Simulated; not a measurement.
# C₃H₃F₃: single points with varied inputs

Aim: run C₃H₃F₃ under a spread of inputs, and see what each costs and gives.

The runs use an electronic-structure code, Gaussian basis; the settings change from run to run.

## Step 1: The molecule

The geometry comes from an earlier relaxation with PBE0-D4 in a triple-zeta def2 set; it is a stationary point, not always the lowest conformer.

SMILES `F/C=C/C(F)F`, 9 atoms, charge 0, spin multiplicity 1.

Atoms are counted from 1 here; the program's logs count them from 0.

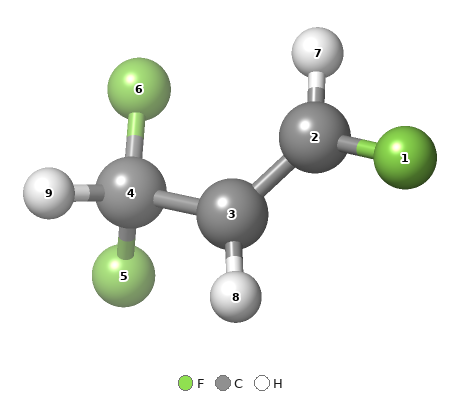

The geometry (fluorine green, carbon grey, hydrogen white); atoms are numbered from 1 in the order of the file.

## Step 2: HF/cc-pVTZ-DK

in.yaml

```yaml
crystal:
  periodic: [false, false, false]
  atoms:
    - {symbol: F, position_ang: [1.506137, -2.081453, -0.055177]}
    - {symbol: C, position_ang: [1.060764, -0.836903, 0.088876]}
    - {symbol: C, position_ang: [-0.203670, -0.525389, -0.119383]}
    - {symbol: C, position_ang: [-0.714306, 0.860383, 0.042862]}
    - {symbol: F, position_ang: [-1.284969, 1.284949, -1.117992]}
    - {symbol: F, position_ang: [0.285956, 1.726949, 0.342710]}
    - {symbol: H, position_ang: [1.835844, -0.142428, 0.388604]}
    - {symbol: H, position_ang: [-0.921615, -1.281739, -0.413504]}
    - {symbol: H, position_ang: [-1.475642, 0.949332, 0.826005]}
basis:
  gaussian: {orbitals: cc-pVTZ-DK}
hamiltonian: {xc: {name: HF}}
output: {forces: true}
```

The run is started by

```console
dft run in.yaml --threads 4 --pin off --events-out ev --progress --plain --max-ram 10444MiB
```

Output:

```text
Functional definition: HF
  name "HF"
  cite "Fock, Z. Phys. 61, 126 (1930) doi:10.1007/BF01340294"
  parent pbe
  exchange = exact_x
  correlation = 0
1389 factors; their error is unknown
mean field evaluation 1: about -11264.8064 eV, gradient 3.9e1 eV
mean field evaluation 2: about -11267.3994 eV, gradient 2.0e1 eV
mean field evaluation 4: about -11268.0065 eV, gradient 1.0e0 eV
mean field evaluation 8: about -11268.1192 eV, gradient 8.4e-2 eV
mean field -11268.11925712 eV, -414.0957448934 hartree, gradient 1.2e-5 eV, S^2 0.000000; 0 other end points of the search recorded, 0 dependent functions left out
the calculation of the forces begins
reference -11268.11925712 eV, -414.0957448934 hartree; 24, 24 occupied and 198, 198 virtual orbitals, 1389 factors
Total energy: -11268.11925712 eV, -414.0957448934 hartree
Relativity: scalar
Atom 0 at     1.506137    -2.081453    -0.055177 Å, force    -0.293073     0.724927     0.090870 eV/Å
Atom 1 at     1.060764    -0.836903     0.088876 Å, force    -0.219579    -0.123255    -0.068371 eV/Å
Atom 2 at    -0.203670    -0.525389    -0.119383 Å, force     0.663357    -0.573720    -0.001775 eV/Å
Atom 3 at    -0.714306     0.860383     0.042862 Å, force    -0.242884     0.923148    -0.121131 eV/Å
Atom 4 at    -1.284969     1.284949    -1.117992 Å, force     0.495712    -0.270254     0.891625 eV/Å
Atom 5 at     0.285956     1.726949     0.342710 Å, force    -0.740700    -0.589452    -0.292748 eV/Å
Atom 6 at     1.835844    -0.142428     0.388604 Å, force    -0.361355    -0.365998    -0.158829 eV/Å
Atom 7 at    -0.921615    -1.281739    -0.413504 Å, force     0.280988     0.291835     0.100855 eV/Å
Atom 8 at    -1.475642     0.949332     0.826005 Å, force     0.417535    -0.017231    -0.440496 eV/Å
Dipole moment:    -0.118159    -0.120878     0.282613 e Å
```

Run time: 1.7 s. Hardware: 4 threads of Arm Neoverse V2, shared host; peak memory 0.56 GiB.

Largest force 1.055 eV/Å, dipole 1.58 D.

## Step 3: B2PLYP/6-31++G**

Options: charge +1, multiplicity 2, atoms shaken by 0.03 Å.

in.yaml

```yaml
crystal:
  periodic: [false, false, false]
  atoms:
    - {symbol: F, position_ang: [1.519273, -2.086151, -0.103865]}
    - {symbol: C, position_ang: [1.055185, -0.827249, 0.092493]}
    - {symbol: C, position_ang: [-0.209191, -0.552080, -0.117924]}
    - {symbol: C, position_ang: [-0.710245, 0.871625, 0.045948]}
    - {symbol: F, position_ang: [-1.307145, 1.323984, -1.086829]}
    - {symbol: F, position_ang: [0.305005, 1.726848, 0.363007]}
    - {symbol: H, position_ang: [1.902232, -0.121500, 0.350823]}
    - {symbol: H, position_ang: [-0.927948, -1.326886, -0.433392]}
    - {symbol: H, position_ang: [-1.435397, 0.930025, 0.846408]}
basis:
  gaussian: {orbitals: "6-31++G**"}
total_charge: 1
magnetization: {spin_polarized: true, initial_magnetization: 1}
hamiltonian: {xc: {name: B2PLYP}}
output: {forces: true}
```

The command is unchanged.

Output:

```text
Functional definition: B2PLYP
  name "B2PLYP"
  cite "Grimme, J. Chem. Phys. 124, 034108 (2006) doi:10.1063/1.2148954"
  cite "Becke, Phys. Rev. A 38, 3098 (1988) doi:10.1103/PhysRevA.38.3098"
  cite "Lee, Yang & Parr, Phys. Rev. B 37, 785 (1988) doi:10.1103/PhysRevB.37.785"
  parameter a = 0.53
  parameter c = 0.27
  exchange = (1 - a)*b88_x + a*exact_x
  correlation = (1 - c)*lyp_c + c*(mp2_os + mp2_ss)
1132 factors; integrals over basis functions are off by at most 1.2e-3 eV
mean field evaluation 1: about -11276.8266 eV, gradient 3.9e1 eV
mean field evaluation 2: about -11276.8866 eV, gradient 3.9e1 eV
mean field evaluation 4: about -11281.6946 eV, gradient 5.1e0 eV
mean field evaluation 8: about -11281.8083 eV, gradient 8.0e-1 eV
mean field evaluation 16: about -11281.8142 eV, gradient 4.4e-3 eV
mean field -11281.81423309 eV, -414.5990259777 hartree, gradient 6.6e-6 eV, S^2 0.753810; 0 other end points of the search recorded, 0 dependent functions left out
6 core orbitals not correlated: weight in the atoms' cores, before any rotation towards them, 1.000 or more for the frozen orbitals, at most 0.000 for the correlated occupied ones
reference -11281.81440944 eV, -414.5990324586 hartree; 18, 17 occupied and 108, 109 virtual orbitals, 1132 factors
second order -29.55974995 eV of doubles, -0.00000000 eV of singles
the calculation of the forces begins
Total energy: -11289.79554193 eV, -414.8923336676 hartree
Atom 0 at     1.519273    -2.086151    -0.103865 Å, force    -1.278398     2.449648     0.416449 eV/Å
Atom 1 at     1.055185    -0.827249     0.092493 Å, force     7.733518    -2.778280     0.596670 eV/Å
Atom 2 at    -0.209191    -0.552080    -0.117924 Å, force    -5.412283     1.137230    -1.222478 eV/Å
Atom 3 at    -0.710245     0.871625     0.045948 Å, force    -0.084161     0.969392    -0.216073 eV/Å
Atom 4 at    -1.307145     1.323984    -1.086829 Å, force     0.256413    -0.606403     0.028551 eV/Å
Atom 5 at     0.305005     1.726848     0.363007 Å, force     0.120711    -0.489913    -0.099788 eV/Å
Atom 6 at     1.902232    -0.121500     0.350823 Å, force    -1.234935    -0.762497    -0.190559 eV/Å
Atom 7 at    -0.927948    -1.326886    -0.433392 Å, force     0.300171     0.335605     0.177380 eV/Å
Atom 8 at    -1.435397     0.930025     0.846408 Å, force    -0.401035    -0.254782     0.509848 eV/Å
Dipole moment:     0.085076    -0.756205     0.360669 e Å
```

It took 8 s on 4 threads of Arm Neoverse V2, shared host; peak memory 0.81 GiB.

Largest force 8.239 eV/Å, ⟨S²⟩ 0.754.

## Step 4: LC-wPBE/6-31G*

in.yaml

```yaml
crystal:
  periodic: [false, false, false]
  atoms:
    - {symbol: F, position_ang: [1.506137, -2.081453, -0.055177]}
    - {symbol: C, position_ang: [1.060764, -0.836903, 0.088876]}
    - {symbol: C, position_ang: [-0.203670, -0.525389, -0.119383]}
    - {symbol: C, position_ang: [-0.714306, 0.860383, 0.042862]}
    - {symbol: F, position_ang: [-1.284969, 1.284949, -1.117992]}
    - {symbol: F, position_ang: [0.285956, 1.726949, 0.342710]}
    - {symbol: H, position_ang: [1.835844, -0.142428, 0.388604]}
    - {symbol: H, position_ang: [-0.921615, -1.281739, -0.413504]}
    - {symbol: H, position_ang: [-1.475642, 0.949332, 0.826005]}
basis:
  gaussian: {orbitals: "6-31G*"}
hamiltonian: {xc: {name: LC-wPBE}}
```

The command is unchanged.

Output:

```text
Functional definition: LC-wPBE
  name "LC-wPBE"
  cite "Vydrov & Scuseria, J. Chem. Phys. 125, 234109 (2006) doi:10.1063/1.2409292"
  cite "Heyd & Scuseria, J. Chem. Phys. 120, 7274 (2004) doi:10.1063/1.1668634"
  cite "Ernzerhof & Perdew, J. Chem. Phys. 109, 3313 (1998) doi:10.1063/1.476928"
  cite "Perdew, Burke & Ernzerhof, Phys. Rev. Lett. 77, 3865 (1996) doi:10.1103/PhysRevLett.77.3865"
  parent pbe
  parameter omega = 0.4/bohr
  exchange = pbe_x_sr(omega) + exact_x_lr(omega)
  correlation = pbe_c
1005 factors; their error is unknown
330 factors; integrals over basis functions are off by at most 1.0e-5 eV
mean field evaluation 1: about -11299.9861 eV, gradient 3.9e1 eV
mean field evaluation 2: about -11300.9476 eV, gradient 3.5e1 eV
mean field evaluation 4: about -11302.7095 eV, gradient 1.5e0 eV
mean field evaluation 8: about -11302.6264 eV, gradient 7.1e-2 eV
mean field evaluation 16: about -11302.6264 eV, gradient 6.1e-5 eV
mean field -11302.62640159 eV, -415.3638590630 hartree, gradient 6.1e-5 eV, S^2 0.000000; 0 other end points of the search recorded, 0 dependent functions left out
reference -11302.62640159 eV, -415.3638590631 hartree; 24, 24 occupied and 72, 72 virtual orbitals, 1005 factors
Total energy: -11302.62640159 eV, -415.3638590631 hartree
```

Run time: 0.7 s. Hardware: 4 threads of Arm Neoverse V2, shared host.

## Step 5: HF/aug-cc-pVTZ

Set apart from the defaults: high accuracy, the search for lower states set to light.

Changes to in.yaml since step 4:

```diff
@@ -13,3 +13,6 @@
 basis:
-  gaussian: {orbitals: "6-31G*"}
-hamiltonian: {xc: {name: LC-wPBE}}
+  gaussian: {orbitals: aug-cc-pVTZ}
+hamiltonian: {xc: {name: HF}}
+accuracy: high
+scf: {lower_state_search: light}
+output: {forces: true}
```

Same command.

Output:

```text
Functional definition: HF
  name "HF"
  cite "Fock, Z. Phys. 61, 126 (1930) doi:10.1007/BF01340294"
  parent pbe
  exchange = exact_x
  correlation = 0
5351 factors; integrals over basis functions are off by at most 3.6e-9 eV
mean field evaluation 1: about -11256.5787 eV, gradient 3.9e1 eV
mean field evaluation 2: about -11256.6992 eV, gradient 4.0e1 eV
mean field evaluation 4: about -11259.9841 eV, gradient 4.1e0 eV
mean field evaluation 8: about -11260.0372 eV, gradient 3.3e-1 eV
mean field evaluation 16: about -11260.0377 eV, gradient 1.5e-8 eV
mean field -11260.03770233 eV, -413.7987532331 hartree, gradient 1.4e-8 eV, S^2 0.000000; 0 other end points of the search recorded, 0 dependent functions left out
the calculation of the forces begins
reference -11260.03770233 eV, -413.7987532331 hartree; 24, 24 occupied and 321, 321 virtual orbitals, 5351 factors
Total energy: -11260.03770233 eV, -413.7987532331 hartree
Atom 0 at     1.506137    -2.081453    -0.055177 Å, force    -0.293806     0.706273     0.085170 eV/Å
Atom 1 at     1.060764    -0.836903     0.088876 Å, force    -0.196762    -0.100879    -0.053263 eV/Å
Atom 2 at    -0.203670    -0.525389    -0.119383 Å, force     0.652700    -0.594792    -0.017127 eV/Å
Atom 3 at    -0.714306     0.860383     0.042862 Å, force    -0.236852     0.893554    -0.074620 eV/Å
Atom 4 at    -1.284969     1.284949    -1.117992 Å, force     0.480479    -0.247146     0.851882 eV/Å
Atom 5 at     0.285956     1.726949     0.342710 Å, force    -0.736484    -0.565137    -0.297859 eV/Å
Atom 6 at     1.835844    -0.142428     0.388604 Å, force    -0.355249    -0.368799    -0.157348 eV/Å
Atom 7 at    -0.921615    -1.281739    -0.413504 Å, force     0.271816     0.289744     0.100709 eV/Å
Atom 8 at    -1.475642     0.949332     0.826005 Å, force     0.414158    -0.012818    -0.437544 eV/Å
Dipole moment:    -0.127478    -0.125359     0.284076 e Å
```

Wall time 30 s (4 threads of Arm Neoverse V2, shared host); peak memory 3.9 GiB.

Largest force 1.009 eV/Å, dipole 1.61 D.

## Step 6: revPBE0/x2c-TZVPPall

Options: high accuracy.

Changes to in.yaml since step 5:

```diff
@@ -13,6 +13,5 @@
 basis:
-  gaussian: {orbitals: aug-cc-pVTZ}
-hamiltonian: {xc: {name: HF}}
+  gaussian: {orbitals: x2c-TZVPPall}
+hamiltonian: {xc: {name: revPBE0}}
 accuracy: high
-scf: {lower_state_search: light}
 output: {forces: true}
```

Same command.

Output:

```text
Functional definition: revPBE0
  name "revPBE0"
  cite "Zhang & Yang, Phys. Rev. Lett. 80, 890 (1998) doi:10.1103/PhysRevLett.80.890"
  cite "Adamo & Barone, J. Chem. Phys. 110, 6158 (1999) doi:10.1063/1.478522"
  cite "Perdew, Burke & Ernzerhof, Phys. Rev. Lett. 77, 3865 (1996) doi:10.1103/PhysRevLett.77.3865"
  parameter a = 0.25
  parameter kappa = 1.245
  parameter beta = 0.06672455060314922
  exchange = (1 - a)*pbe_x(kappa = kappa, mu = beta*pi^2/3) + a*exact_x
  correlation = pbe_c(beta = beta)
3999 factors; integrals over basis functions are off by at most 4.2e-8 eV
mean field evaluation 1: about -11313.2442 eV, gradient 4.6e1 eV
mean field evaluation 2: about -11312.9651 eV, gradient 4.6e1 eV
mean field evaluation 4: about -11317.1945 eV, gradient 2.9e0 eV
mean field evaluation 8: about -11317.4506 eV, gradient 3.5e-1 eV
mean field evaluation 16: about -11317.4508 eV, gradient 5.4e-5 eV
mean field -11317.45080665 eV, -415.9086459007 hartree, gradient 9.9e-8 eV, S^2 0.000000; 0 other end points of the search recorded, 0 dependent functions left out
the calculation of the forces begins
reference -11317.45080953 eV, -415.9086460067 hartree; 24, 24 occupied and 204, 204 virtual orbitals, 3999 factors
Total energy: -11317.45080953 eV, -415.9086460067 hartree
Relativity: scalar
Atom 0 at     1.506137    -2.081453    -0.055177 Å, force     0.084297    -0.180415    -0.016211 eV/Å
Atom 1 at     1.060764    -0.836903     0.088876 Å, force     0.117939     0.097827     0.046330 eV/Å
Atom 2 at    -0.203670    -0.525389    -0.119383 Å, force    -0.114913    -0.102139    -0.032335 eV/Å
Atom 3 at    -0.714306     0.860383     0.042862 Å, force    -0.111379    -0.012207     0.118526 eV/Å
Atom 4 at    -1.284969     1.284949    -1.117992 Å, force    -0.103842     0.066501    -0.162122 eV/Å
Atom 5 at     0.285956     1.726949     0.342710 Å, force     0.117811     0.147978     0.058995 eV/Å
Atom 6 at     1.835844    -0.142428     0.388604 Å, force    -0.009400    -0.028331    -0.007153 eV/Å
Atom 7 at    -0.921615    -1.281739    -0.413504 Å, force     0.010970     0.009504     0.004475 eV/Å
Atom 8 at    -1.475642     0.949332     0.826005 Å, force     0.008517     0.001281    -0.010505 eV/Å
Dipole moment:    -0.096650    -0.127844     0.241373 e Å
```

Wall time 12 s (4 threads of Arm Neoverse V2, shared host); peak memory 1.4 GiB.

Largest force 0.204 eV/Å, dipole 1.39 D.

## Step 7: wB97X-V/6-31G*

This run has high accuracy, the search for lower states set to light.

Changes to in.yaml since step 6:

```diff
@@ -13,5 +13,6 @@
 basis:
-  gaussian: {orbitals: x2c-TZVPPall}
-hamiltonian: {xc: {name: revPBE0}}
+  gaussian: {orbitals: "6-31G*"}
+hamiltonian: {xc: {name: wB97X-V}}
 accuracy: high
+scf: {lower_state_search: light}
 output: {forces: true}
```

Launched as before.

Output:

```text
Functional definition: wB97X-V
  name "wB97X-V"
  cite "Mardirossian & Head-Gordon, Phys. Chem. Chem. Phys. 16, 9904 (2014) doi:10.1039/C3CP54374A"
  cite "Becke, J. Chem. Phys. 107, 8554 (1997) doi:10.1063/1.475007"
  cite "Vydrov & Van Voorhis, J. Chem. Phys. 133, 244103 (2010) doi:10.1063/1.3521275"
  parameter omega = 0.3/bohr
  parameter cx = 0.167
  parameter cx1 = 0.603
  parameter cx2 = 1.194
  parameter css0 = 0.556
  parameter css1 = -0.257
  parameter cos0 = 1.219
  parameter cos1 = -1.850
  parameter b = 6.0
  parameter c = 0.01
  exchange = spin_sum(e_x_unif_sr(omega)*poly(b97_u_x, 1 - cx, cx1, cx2)) + cx*exact_x_sr(omega) + exact_x_lr(omega)
  correlation = spin_sum(e_c_pw_same_spin*poly(b97_u_same, css0, css1))
      + integral(e_c_pw_opposite_spin*poly(b97_u_opposite, cos0, cos1)) + vv10(b, c)
2164 factors; integrals over basis functions are off by at most 5.5e-9 eV
340 factors; integrals over basis functions are off by at most 2.4e-9 eV
mean field evaluation 1: about -11302.9510 eV, gradient 3.8e1 eV
mean field evaluation 2: about -11303.8562 eV, gradient 3.3e1 eV
mean field evaluation 4: about -11305.4612 eV, gradient 1.4e0 eV
mean field evaluation 8: about -11305.5662 eV, gradient 6.1e-2 eV
mean field evaluation 16: about -11305.5662 eV, gradient 7.4e-5 eV
mean field -11305.56616163 eV, -415.4718932519 hartree, gradient 2.4e-8 eV, S^2 0.000000; 0 other end points of the search recorded, 0 dependent functions left out
the calculation of the forces begins
reference -11305.56616154 eV, -415.4718932485 hartree; 24, 24 occupied and 72, 72 virtual orbitals, 2164 factors
Total energy: -11305.56616154 eV, -415.4718932485 hartree
Atom 0 at     1.506137    -2.081453    -0.055177 Å, force     0.178887    -0.425583    -0.038154 eV/Å
Atom 1 at     1.060764    -0.836903     0.088876 Å, force     0.176709     0.223695     0.066736 eV/Å
Atom 2 at    -0.203670    -0.525389    -0.119383 Å, force    -0.238673    -0.069116    -0.070958 eV/Å
Atom 3 at    -0.714306     0.860383     0.042862 Å, force    -0.327642     0.129950     0.121505 eV/Å
Atom 4 at    -1.284969     1.284949    -1.117992 Å, force    -0.136786     0.020033    -0.271106 eV/Å
Atom 5 at     0.285956     1.726949     0.342710 Å, force     0.375625     0.151573     0.117473 eV/Å
Atom 6 at     1.835844    -0.142428     0.388604 Å, force     0.099834     0.094575     0.044057 eV/Å
Atom 7 at    -0.921615    -1.281739    -0.413504 Å, force    -0.078476    -0.104399    -0.047961 eV/Å
Atom 8 at    -1.475642     0.949332     0.826005 Å, force    -0.049478    -0.020728     0.078410 eV/Å
Dipole moment:    -0.076247    -0.115802     0.229446 e Å
```

It took 18 s on 4 threads of Arm Neoverse V2, shared host; peak memory 0.55 GiB.

Largest force 0.463 eV/Å, dipole 1.29 D.

## Step 8: PBE-QIDH/def2-TZVPP

This run has multiplicity 3, density fitting with cc-pVTZ-jkfit, finite nuclei.

Changes to in.yaml since step 7:

```diff
@@ -13,6 +13,5 @@
 basis:
-  gaussian: {orbitals: "6-31G*"}
-hamiltonian: {xc: {name: wB97X-V}}
-accuracy: high
-scf: {lower_state_search: light}
+  gaussian: {orbitals: def2-TZVPP, fitting: {mean_field: cc-pVTZ-jkfit}, nuclear_model: gaussian}
+magnetization: {spin_polarized: true, initial_magnetization: 2}
+hamiltonian: {xc: {name: PBE-QIDH}}
 output: {forces: true}
```

The command is unchanged.

Output:

```text
Functional definition: PBE-QIDH
  name "PBE-QIDH"
  cite "Brémond, Sancho-García, Pérez-Jiménez & Adamo, J. Chem. Phys. 141, 031101 (2014) doi:10.1063/1.4890314"
  cite "Perdew, Burke & Ernzerhof, Phys. Rev. Lett. 77, 3865 (1996) doi:10.1103/PhysRevLett.77.3865"
  parameter a = 3^(-1/3)
  parameter c = 1/3
  exchange = (1 - a)*pbe_x + a*exact_x
  correlation = (1 - c)*pbe_c + c*(mp2_os + mp2_ss)
564 factors; integrals over basis functions are off by at most 8.3e-1 eV
mean field evaluation 1: about -11281.9783 eV, gradient 2.6e1 eV
mean field evaluation 2: about -11281.9773 eV, gradient 2.6e1 eV
mean field evaluation 4: about -11284.9321 eV, gradient 3.4e0 eV
mean field evaluation 8: about -11285.0438 eV, gradient 1.0e-1 eV
mean field evaluation 16: about -11285.0439 eV, gradient 2.3e-4 eV
mean field -11285.04389371 eV, -414.7177138163 hartree, gradient 8.1e-6 eV, S^2 2.014774; 0 other end points of the search recorded, 0 dependent functions left out
6 core orbitals not correlated: weight in the atoms' cores, before any rotation towards them, 1.000 or more for the frozen orbitals, at most 0.000 for the correlated occupied ones
reference -11285.04390347 eV, -414.7177141749 hartree; 19, 17 occupied and 203, 205 virtual orbitals, 564 factors
second order -35.59018341 eV of doubles, -0.00000000 eV of singles
the calculation of the forces begins
Total energy: -11296.90729794 eV, -415.1536858804 hartree
Atom 0 at     1.506137    -2.081453    -0.055177 Å, force    -0.645389    -0.095484    -0.130818 eV/Å
Atom 1 at     1.060764    -0.836903     0.088876 Å, force    10.808291    -1.356289     2.019824 eV/Å
Atom 2 at    -0.203670    -0.525389    -0.119383 Å, force    -9.860942     1.940108    -1.695334 eV/Å
Atom 3 at    -0.714306     0.860383     0.042862 Å, force    -0.041608    -0.269824    -0.027240 eV/Å
Atom 4 at    -1.284969     1.284949    -1.117992 Å, force     0.026613     0.046184     0.157819 eV/Å
Atom 5 at     0.285956     1.726949     0.342710 Å, force    -0.218470    -0.307088    -0.075231 eV/Å
Atom 6 at     1.835844    -0.142428     0.388604 Å, force    -0.273899    -0.312596    -0.142451 eV/Å
Atom 7 at    -0.921615    -1.281739    -0.413504 Å, force     0.087574     0.303615     0.072195 eV/Å
Atom 8 at    -1.475642     0.949332     0.826005 Å, force     0.117829     0.051374    -0.178763 eV/Å
Dipole moment:    -0.192999    -0.133587     0.233077 e Å
```

Wall time 11 s (4 threads of Arm Neoverse V2, shared host); peak memory 0.97 GiB.

Largest force 11.079 eV/Å, dipole 1.59 D, ⟨S²⟩ 2.015.

(Part 1 of 2 ends here.)
